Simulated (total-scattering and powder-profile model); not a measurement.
# The size of a Ba₄NaBi₃O₁₂ particle from small-angle scattering

A sphere 1.6 nm across, with 143 atoms, was cut from crystalline Ba₄NaBi₃O₁₂, and its scattering of neutrons was summed over all pairs of atoms. It lies in vacuum.

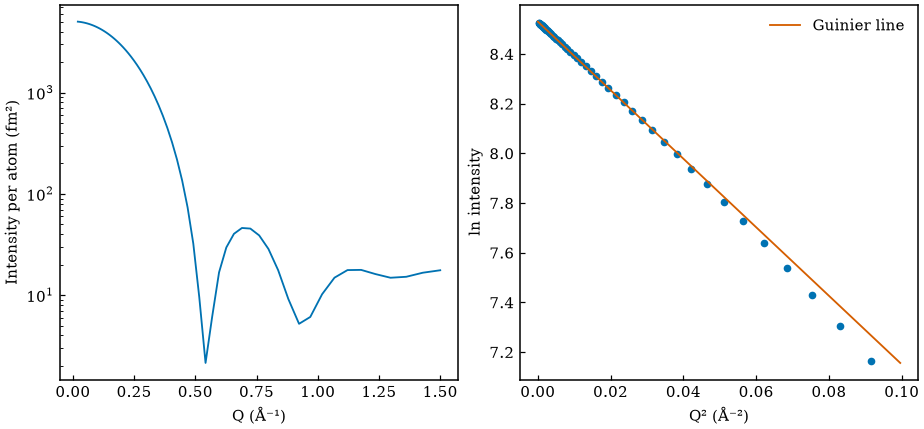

At small Q the intensity follows exp(−Q²R_g²/3). The slope of ln I against Q² is −13.8 Å², so R_g = √(3 × 13.8) = 6.4 Å; the atoms' positions give 6.3 Å. For a smooth sphere R_g = √(3/5) R, 6.2 Å for the radius of 8 Å. The first minimum, at 0.54 Å⁻¹, tells the size too: a sphere has it where QR = 4.49, so R = 8.3 Å. Whether Ba₄NaBi₃O₁₂ takes this structure at room conditions isn't tested here.

Unless a measurement is named, the values are calculated.
